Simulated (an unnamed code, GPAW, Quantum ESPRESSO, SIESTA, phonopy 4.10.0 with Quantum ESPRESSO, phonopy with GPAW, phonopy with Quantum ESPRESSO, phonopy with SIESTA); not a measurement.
# MgO (Periclase): bases and programs for finite displacements

Aim: the phonons of MgO (Periclase) from the forces of several programs and bases.

Calculated with Quantum ESPRESSO 7.5; DFT PBE, plane waves, GBRV ultrasoft pseudopotentials (first level).

The database entry behind the starting cell differs from later determinations by our own check (about 0.1 % long), so it need not match the best structure at ambient conditions.

## Step 1: Starting point

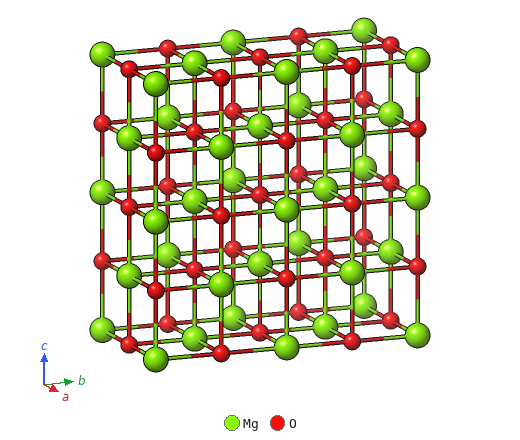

The starting structure, seen slightly off an axis (magnesium green, oxygen red). 1×2×2 cells are drawn. This picture shows the conventional cell, with its axes. Some periodic images of atoms are drawn too.

## Step 2: A probe with smearing

A cheap run with smearing and empty bands tells whether the crystal has a gap, which sets the smearing width and the k meshes later on.

This step: DFT PBE, scalar-relativistic, plane waves, PAW; PAW set soft_1 (unnamed code).

Input file input.yaml:

```yaml
crystal:
  lattice:
    - [-2.1085, 0.0, 2.1085]
    - [0.0, 2.1085, 2.1085]
    - [-2.1085, 2.1085, 0.0]
  atoms:
    - { symbol: Mg, position: [0.0, 0.0, 0.0] }
    - { symbol: O, position: [0.5, 0.5, 0.5] }
kpoints:
  mp_grid: { grid: [8, 8, 8] }
hamiltonian:
  xc: pbe
  pseudopotentials: { kind: paw, paw: { folder: soft_1 } }
scf:
  occupations: { method: gaussian, width: 0.1 }
output:
  forces: true
  stress: true
  eigenvalues: true
```

Command:

```
$ dft run input.yaml --threads 4 --pin off --max-ram 9216MiB --backend cpu --events-out ev --progress --plain --runs-dir out
```

Numbers of over 12 decimals in the logs are rounded to 6 here.

What it wrote:

```text
Engine: dft, aarch64-unknown-linux-gnu
Pseudopotentials: kind: paw
Pseudopotential: Mg, paw, valence charge 10, recommended cutoff 420 eV (normal), soft_1/Mg.paw
Pseudopotential: O, paw, valence charge 6, recommended cutoff 420 eV (normal), soft_1/O.paw
Functional definition: PBE
  parameter kappa = 0.804
  parameter beta = 0.066725
  exchange = pbe_x(kappa = kappa, mu = beta*pi^2/3)
  correlation = pbe_c(beta = beta)
Crystal: 2 atoms, lattice volume = 18.748 Å³
Basis set: ecut = 420 eV, 339 PW (Γ), exchange–correlation on 40×40×40 points (8 copies of the dense FFT grid, shifted against one another)
Bands: 12, of which v1, the nominal top of the filled ones, is band 8 counted from 1 (7 counted from 0)
Symmetry: 48 space group operations
Space group: Fm-3m (ITA 225), of the structure as read, at distance tolerance 2.7e-5 Å
k-points: 29 of 512
Non-local potential: Mg, projectors of the file, l = 0: 3, l = 1: 2, l = 2: 1
[...]
E_aug_tail   = 0.000718  (compensation charges beyond the density's cutoff)
  E_ewald      = -1287.856876
  E_smearing   = -0.000000  (= −TS)
  E_closure    = -0.000000  (closes the sum)
  Σ components = -2494.133146   (vs F -2494.133146, Δ=0.00e0)
--- Forces (eV/Å), atoms counted from 1 ---
  atom   1  Mg     0.00000000     0.00000000     0.00000000
  atom   2  O     -0.00000000    -0.00000000     0.00000000
  max |Σ_I F_I| component: 9.25e-30 eV/Å
--- Stress (GPa, compression-positive) ---
        4.171879      -0.000000      -0.000000
        0.000000       4.171879       0.000000
        0.000000       0.000000       4.171879
  P = ⅓ Tr σ = 4.1719 GPa (41.719 kbar)
--- Band table (eV; the first three rows and the last of 29) ---
  k-point 0: bands = [... 4 lower, -9.2181, 8.0129, 8.0129, 8.0129, 12.7252, 23.8100, 23.8100, 23.8100]
  k-point 1: bands = [... 4 lower, -9.0504, 7.0637, 7.9113, 7.9113, 13.6374, 22.1263, 24.1641, 24.1641]
  k-point 2: bands = [... 4 lower, -8.6159, 5.3698, 7.6775, 7.6775, 15.0869, 20.5758, 24.6598, 24.6598]
  k-point 28: bands = [... 4 lower, -7.6261, 5.0941, 5.0941, 6.2572, 19.6498, 19.6498, 20.1492, 23.5167]
[key lines of the parts left out:]
SCF converged after 6 iterations
Free energy (F): -2494.133146 eV
Fermi energy:    10.370197 eV
```

Run time: 0.29 s. Hardware: 4 threads of Arm Neoverse V1, shared host; peak memory 0.27 GiB; 0.75 s of CPU time.

Numbers from this step:

| Item | Value |
| --- | --- |
| pressure | 4.172 GPa |
| gap on the k-mesh | 4.712 eV |
| volume per atom | 9.374 Å³ |

A gap of 4.7 eV opens on this mesh, so the crystal is taken as an insulator; the start stands at 4.2 GPa.

## Step 3: Relaxing the cell, Quantum ESPRESSO PBE

A level has its own equilibrium cell, which is sought here; levels that aren't relaxed below take the first one's cell. Plane waves with GBRV ultrasoft potentials: the basis doesn't move with the atoms and converges with the cutoff.

This step: DFT PBE, plane waves, GBRV ultrasoft pseudopotentials (Quantum ESPRESSO 7.5).

Input file relax.py:

```python
import os
import numpy as np
from ase.io import read, write
from ase.calculators.espresso import Espresso, EspressoProfile
from ase.constraints import FixSymmetry
from ase.optimize import BFGS
from ase.filters import FrechetCellFilter

def calculator(label):
    return Espresso(profile=EspressoProfile(command='mpirun -n 4 pw.x -nk 4', pseudo_dir=os.path.abspath('pseudo')), directory=label,
                    pseudopotentials={'Mg': 'Mg.upf', 'O': 'O.upf'}, kpts=(8, 8, 8),
                    input_data=dict(ecutwfc=61.0, ecutrho=366.0, occupations='smearing', smearing='gaussian', degauss=0.002, conv_thr=1e-10,
                                    mixing_beta=0.7, electron_maxstep=200, tprnfor=True, tstress=True))

atoms = read('POSCAR')
atoms.set_constraint(FixSymmetry(atoms, symprec=1e-3))
atoms.calc = calculator('relax')
opt = BFGS(FrechetCellFilter(atoms), trajectory='relax.traj')
if not opt.run(fmax=0.002, steps=80):
    raise RuntimeError('relaxation not converged')
print('cell', atoms.cell.cellpar().round(4), 'volume per atom', round(atoms.get_volume() / len(atoms), 4))
```

Input file POSCAR:

```
Mg O 
 1.0000000000000000
    -2.1084999999999998    0.0000000000000000    2.1084999999999998
     0.0000000000000000    2.1084999999999998    2.1084999999999998
    -2.1084999999999998    2.1084999999999998    0.0000000000000000
 Mg  O  
   1   1
Direct
 -0.0000000000000000  0.0000000000000000 -0.0000000000000000
  0.5000000000000000  0.5000000000000000  0.5000000000000000
```

Command:

```
$ python relax.py
```

What it wrote:

```text
[clock times left out]
Step          Energy          fmax
BFGS:    0    -2147.983467        0.248924
BFGS:    1    -2147.985914        0.198564
BFGS:    2    -2147.990313        0.005302
BFGS:    3    -2147.990321        0.000115
cell [ 3.0088  3.0088  3.0088 60.     60.     60.    ] volume per atom 9.6299
```

Step by step:

```csv
step,energy less that of the first step (eV),volume (Å³)
1,0.0000,18.75
2,-0.0024,18.85
3,-0.0068,19.25
4,-0.0069,19.26
```

| conventional cell, symmetrised | before | after | change |
| --- | --- | --- | --- |
| a (Å) | 4.217 | 4.255 | +0.9 % |
| b (Å) | 4.217 | 4.255 | +0.9 % |
| c (Å) | 4.217 | 4.255 | +0.9 % |
| volume (Å³/atom) | 9.37 | 9.63 | +2.7 % |

Final coordinates:

```cif
data_structure
_symmetry_space_group_name_H-M 'P 1'
_symmetry_Int_Tables_number 1
_cell_length_a 3.0088
_cell_length_b 3.0088
_cell_length_c 3.0088
_cell_angle_alpha 60.000
_cell_angle_beta 60.000
_cell_angle_gamma 60.000
_cell_volume 19.26
loop_
_atom_site_label
_atom_site_type_symbol
_atom_site_fract_x
_atom_site_fract_y
_atom_site_fract_z
_atom_site_occupancy
Mg1 Mg 0.00000 0.00000 0.00000 1
O2 O 0.50000 0.50000 0.50000 1
```

Numbers from this step:

```yaml
volume_per_atom: 9.630 Å³
```

The cutoff is raised for this step, since the stress converges more slowly than the forces and a low one would shrink the cell.

## Step 4: Forces on displaced supercells, Quantum ESPRESSO PBE (own cell)

Moving one atom of a 2×2×2 supercell by 0.02 Å and reading all forces gives a row of force constants; symmetry keeps the number of cells small.

Input file forces.py:

```python
import os
import numpy as np
from ase.io import read, write
from ase.calculators.espresso import Espresso, EspressoProfile
from glob import glob

def calculator(label):
    return Espresso(profile=EspressoProfile(command='mpirun -n 4 pw.x -nk 4', pseudo_dir=os.path.abspath('pseudo')), directory=label,
                    pseudopotentials={'Mg': 'Mg.upf', 'O': 'O.upf'}, kpts=(4, 4, 4),
                    input_data=dict(ecutwfc=45.0, ecutrho=270.0, occupations='smearing', smearing='gaussian', degauss=0.002, conv_thr=1e-10,
                                    mixing_beta=0.7, electron_maxstep=200, tprnfor=True, tstress=False))

forces = []
for name in sorted(glob('POSCAR-*')):
    atoms = read(name, format='vasp')
    atoms.calc = calculator(name.replace('POSCAR', 'disp'))
    forces.append(atoms.get_forces())
    print(name, 'energy', round(atoms.get_potential_energy(), 6), 'eV  largest force', round(float(abs(forces[-1]).max()), 5), 'eV/A', flush=True)
np.save('forces.npy', np.array(forces))
```

Input file POSCAR:

```
Mg O 
 1.0000000000000000
    -2.1275214999999998    0.0000000000000000    2.1275214999999998
     0.0000000000000000    2.1275214999999998    2.1275214999999998
    -2.1275214999999998    2.1275214999999998    0.0000000000000000
 Mg  O  
   1   1
Direct
 -0.0000000000000000  0.0000000000000000 -0.0000000000000000
  0.5000000000000000  0.5000000000000000  0.5000000000000000
```

Input file displace.py:

```python
import phonopy
from phonopy.interface.calculator import read_crystal_structure, write_supercells_with_displacements

cell, info = read_crystal_structure('POSCAR', interface_mode='vasp')
ph = phonopy.Phonopy(cell, supercell_matrix=[2, 2, 2], primitive_matrix='P')
ph.generate_displacements(distance=0.02)
write_supercells_with_displacements('vasp', ph.supercell, ph.supercells_with_displacements)
ph.save('phonopy_disp.yaml')
print(len(ph.supercells_with_displacements), 'displaced supercells of', len(ph.supercell), 'atoms')
```

Command:

```
$ python displace.py
$ python forces.py
```

What it wrote:

```text
POSCAR-001 energy -17183.832215 eV  largest force 0.14943 eV/A
POSCAR-002 energy -17183.832286 eV  largest force 0.1444 eV/A
```

The largest force component is 0.15 eV/Å. The forces are taken at 45 Ry, well under the cutoff of the relaxation, so they carry a larger basis error.

## Step 5: Force constants by phonopy, Quantum ESPRESSO PBE (own cell)

Forces over shifts give the constants, symmetry fills in the rest, and the drift of the forces is removed so that the acoustic modes vanish at Γ. Only wavevectors that fit the supercell are exact.

Input file phonons.py:

```python
import numpy as np
import phonopy

ph = phonopy.load('phonopy_disp.yaml', produce_fc=False, is_nac=False)
f = np.load('forces.npy')
ph.forces = f - f.mean(axis=1, keepdims=True)
ph.produce_force_constants()
ph.symmetrize_force_constants()
ph.run_mesh([2, 2, 2], is_gamma_center=True)
for q, w, x in zip(ph.mesh.qpoints, ph.mesh.weights, ph.mesh.frequencies):
    print('q', np.round(q, 4), 'weight', w, 'THz', np.round(x, 3))
ph.run_mesh([15, 15, 15], is_gamma_center=True)
ph.run_thermal_properties(temperatures=[100, 300], cutoff_frequency=0.05)
for t, F, S, C in zip(*ph.thermal_properties.thermal_properties):
    print(f'T {t:.0f} K  F {F:.3f} kJ/mol  S {S:.3f} J/K/mol  Cv {C:.3f} J/K/mol')
```

Command:

```
$ python phonons.py
```

What it wrote:

```text
q [0. 0. 0.] weight 1 THz [-0.    0.    0.   10.97 10.97 10.97]
q [-0.5  0.   0. ] weight 4 THz [ 7.739  7.739 10.152 10.152 15.8   16.44 ]
q [-0.5 -0.5  0. ] weight 3 THz [ 8.368  8.368 12.003 12.575 12.575 15.787]
T 100 K  F 13.194 kJ/mol  S 3.119 J/K/mol  Cv 9.186 J/K/mol
T 300 K  F 9.981 kJ/mol  S 29.700 J/K/mol  Cv 38.337 J/K/mol
```

Numbers from this step:

```
share of modes beyond 3i cm⁻¹ on the dense interpolated mesh       : 0
lowest frequency on the path                                       : 0 cm⁻¹
highest optical zone-centre mode (no LO-TO term)                   : 365.9 cm⁻¹
lowest optical zone-centre mode                                    : 365.9 cm⁻¹
lowest mode on the q mesh (acoustic ones at the zone centre apart) : 258.1 cm⁻¹
```

No LO-TO term; unit eigenvectors of the mass-weighted matrix. The modes at Γ (shares of kinetic energy by element, %):

```
mode  frequency (cm⁻¹)  symmetry  Mg %  O %
   1               0.0       T1u    60   40
   2               0.0       T1u    60   40
   3               0.0       T1u    60   40
   4             365.9       T1u    40   60
   5             365.9       T1u    40   60
   6             365.9       T1u    40   60
```

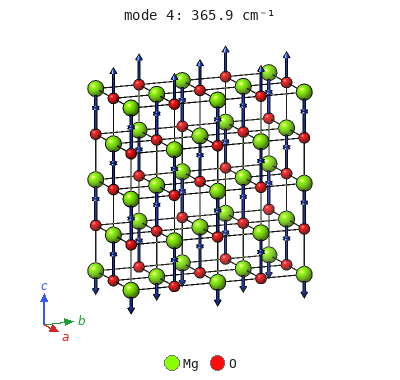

Displacement patterns of mode 4 at Γ; arrows are exaggerated. 1×2×2 conventional cells are drawn. Some periodic images of atoms are drawn too.

Frequencies (cm⁻¹) at each irreducible wavevector; negative means imaginary. Frequencies by wavevector:

```csv
q (fractions),star,mode 1,mode 2,mode 3,mode 4,mode 5,mode 6
0 0 0,1,0,0,0,365.9,365.9,365.9
-0.5 0 0,4,258.1,258.1,338.6,338.6,527,548.4
-0.5 -0.5 0,3,279.1,279.1,400.4,419.5,419.5,526.6
```

Phonopy, no LO-TO term. Phonon branches along the path, in cm⁻¹:

```csv
point,branch 1,branch 2,branch 3,branch 4,branch 5,branch 6
Γ,0,0,0,366,366,366
X,279,279,400,420,420,527
U,269,377,387,393,461,496
jump to K,269,377,387,393,461,496
Γ,0,0,0,366,366,366
L,258,258,339,339,527,548
W,322,371,371,406,472,472
X,279,279,400,420,420,527
```

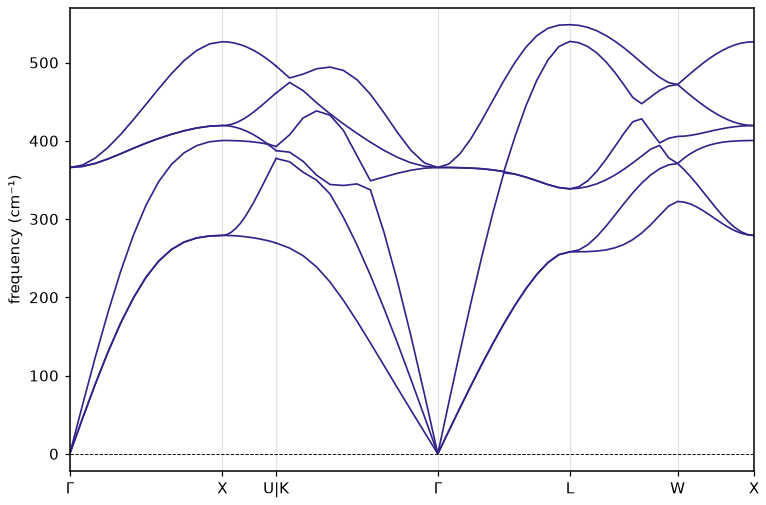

Phonon branches along the path.

The phonon density of states has structure finer than the step of the table below, so its rows give means over 50 cm⁻¹, whole bins alone (the curve runs from -10 to 575 cm⁻¹). Peaks (cm⁻¹: height): Mg 265.8: 0.0201, 398.2: 0.0147; O 354.1: 0.0198, 501.2: 0.0210.

Phonopy on the run's constants, 21x21x21 mesh, Gaussian sigma 4.2 cm-1. Table of phonon density of states by wavenumber; means over each step; values in 1/cm⁻¹/cell:

| wavenumber (cm⁻¹) | Mg | O |
| --- | --- | --- |
| 50 | 1.6e-4 | 1.0e-4 |
| 100 | 5.6e-4 | 3.3e-4 |
| 150 | 0.00156 | 7.6e-4 |
| 200 | 0.00381 | 0.00130 |
| 250 | 0.0133 | 0.00192 |
| 300 | 0.0106 | 0.00139 |
| 350 | 0.00852 | 0.0131 |
| 400 | 0.0110 | 0.0168 |
| 450 | 0.00674 | 0.00847 |
| 500 | 0.00337 | 0.0137 |

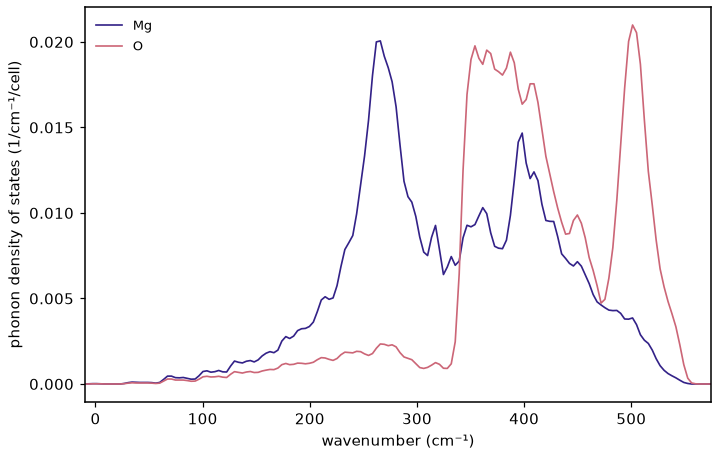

Phonon density of states, plotted against wavenumber.

The lowest mode on the 2×2×2 mesh, acoustic ones at Γ apart, lies at 258 cm⁻¹.

## Step 6: The level's own cell, SIESTA PBE DZ

A level has its own equilibrium cell, which is sought here; levels that aren't relaxed below take the first one's cell. Strictly confined atomic orbitals (DZ) keep the basis small; forces then carry an error of the basis and a ripple from the real-space grid.

This step: DFT PBE, numerical atomic orbitals (DZ), PseudoDojo norm-conserving pseudopotentials converted to PSML (SIESTA 5.4.2).

Input file relax.py:

```python
import os
import numpy as np
from ase.io import read, write
from ase.units import Rydberg
from ase.calculators.siesta import Siesta
from ase.calculators.siesta.parameters import Species
from ase.constraints import FixSymmetry
from ase.optimize import BFGS
from ase.filters import FrechetCellFilter

def calculator(label):
    return Siesta(label='siesta', directory=label, command='mpirun -n 4 siesta < PREFIX.fdf > PREFIX.out', xc='PBE', basis_set='DZ',
                  energy_shift=0.005 * Rydberg, mesh_cutoff=800 * Rydberg, spin='non-polarized', pseudo_path=os.path.abspath('pseudo'), symlink_pseudos=True,
                  species=[Species(symbol=e, basis_set='DZ', pseudopotential=e + '.psml') for e in ['Mg', 'O']],
                  fdf_arguments={'kgrid.MonkhorstPack': ['8 0 0 0.0', '0 8 0 0.0', '0 0 8 0.0'], 'SCF.DM.Tolerance': 1e-6, 'MaxSCFIterations': 200, 'SCF.MustConverge': True,
                                 'ElectronicTemperature': '0.01 eV', 'SCF.Mixer.Weight': 0.2, 'SCF.Mixer.History': 8, 'Diag.ParallelOverK': True,
                                 'Grid.CellSampling': ['0.5 0.5 0.0', '0.5 0.0 0.5', '0.0 0.5 0.5']})

atoms = read('POSCAR')
atoms.set_constraint(FixSymmetry(atoms, symprec=1e-3))
atoms.calc = calculator('relax')
opt = BFGS(FrechetCellFilter(atoms), trajectory='relax.traj')
if not opt.run(fmax=0.002, steps=80):
    raise RuntimeError('relaxation not converged')
print('cell', atoms.cell.cellpar().round(4), 'volume per atom', round(atoms.get_volume() / len(atoms), 4))
```

POSCAR is that of step 4.

Command:

```
$ python relax.py
```

What it wrote:

```text
[clock times left out]
Step          Energy          fmax
BFGS:    0    -2068.298697        0.369865
BFGS:    1    -2068.303934        0.290785
BFGS:    2    -2068.311548        0.045371
BFGS:    3    -2068.311709        0.004513
BFGS:    4    -2068.311712        0.000015
cell [ 2.9754  2.9754  2.9754 60.     60.     60.    ] volume per atom 9.3127
```

Step by step:

| step | energy less that of the first step (eV) | volume (Å³) |
| --- | --- | --- |
| 1 | 0.0000 | 19.26 |
| 2 | -0.0052 | 19.11 |
| 3 | -0.0129 | 18.56 |
| 4 | -0.0130 | 18.63 |
| 5 | -0.0130 | 18.63 |

```csv
"conventional cell, symmetrised",before,after,change
a (Å),4.255,4.208,-1.1 %
b (Å),4.255,4.208,-1.1 %
c (Å),4.255,4.208,-1.1 %
volume (Å³/atom),9.63,9.31,-3.3 %
```

Final coordinates:

```
Mg O
1.0
    -2.10390    0.00000    2.10390
     0.00000    2.10390    2.10390
    -2.10390    2.10390    0.00000
Mg O
1 1
Cartesian
  0.0000 0.0000 0.0000
  -2.1039 2.1039 2.1039
```

Worked out from the results:

```yaml
volume_per_atom: 9.313 Å³
```

Its volume is 3.3 % below that of the first level.

## Step 7: Displaced cells, SIESTA PBE DZ (own cell)

Input file forces.py:

```python
import os
import numpy as np
from ase.io import read, write
from ase.units import Rydberg
from ase.calculators.siesta import Siesta
from ase.calculators.siesta.parameters import Species
from glob import glob

def calculator(label):
    return Siesta(label='siesta', directory=label, command='mpirun -n 4 siesta < PREFIX.fdf > PREFIX.out', xc='PBE', basis_set='DZ',
                  energy_shift=0.005 * Rydberg, mesh_cutoff=800 * Rydberg, spin='non-polarized', pseudo_path=os.path.abspath('pseudo'), symlink_pseudos=True,
                  species=[Species(symbol=e, basis_set='DZ', pseudopotential=e + '.psml') for e in ['Mg', 'O']],
                  fdf_arguments={'kgrid.MonkhorstPack': ['4 0 0 0.0', '0 4 0 0.0', '0 0 4 0.0'], 'SCF.DM.Tolerance': 1e-6, 'MaxSCFIterations': 200, 'SCF.MustConverge': True,
                                 'ElectronicTemperature': '0.01 eV', 'SCF.Mixer.Weight': 0.2, 'SCF.Mixer.History': 8, 'Diag.ParallelOverK': True,
                                 'Grid.CellSampling': ['0.5 0.5 0.0', '0.5 0.0 0.5', '0.0 0.5 0.5']})

forces = []
for name in sorted(glob('POSCAR-*')):
    atoms = read(name, format='vasp')
    atoms.calc = calculator(name.replace('POSCAR', 'disp'))
    forces.append(atoms.get_forces())
    print(name, 'energy', round(atoms.get_potential_energy(), 6), 'eV  largest force', round(float(abs(forces[-1]).max()), 5), 'eV/A', flush=True)
np.save('forces.npy', np.array(forces))
```

Input file POSCAR:

```
Mg O 
 1.0000000000000000
    -2.1039022000000003    0.0000000000000000    2.1039022000000003
     0.0000000000000000    2.1039022000000003    2.1039022000000003
    -2.1039022000000003    2.1039022000000003    0.0000000000000000
 Mg  O  
   1   1
Direct
 -0.0000000000000000  0.0000000000000000 -0.0000000000000000
  0.5000000000000000  0.5000000000000000  0.5000000000000000
```

displace.py is that of step 4.

Command:

```
$ python displace.py
$ python forces.py
```

What it wrote:

```text
POSCAR-001 energy -16546.492273 eV  largest force 0.24113 eV/A
POSCAR-002 energy -16546.492931 eV  largest force 0.19749 eV/A
```

Numbers from this step:

```
net force left over, by displaced cell : 0.00264, 4.00e-5 eV/Å
```

The largest force components lie between 0.20 and 0.24 eV/Å.

(Part 1 of 2 ends here.)

[Host names and launcher messages were left out of these logs when they were recorded.]

[Logs are printed without paths, hosts, clocks, repeated set-up lines and the standing remarks that a program may print on its own settings, such as how far it seeks lower states.]

[Hosts, paths, dates, database ids (printed as entryN), source tags and the programs' standing remarks are cut or masked in the printed files.]
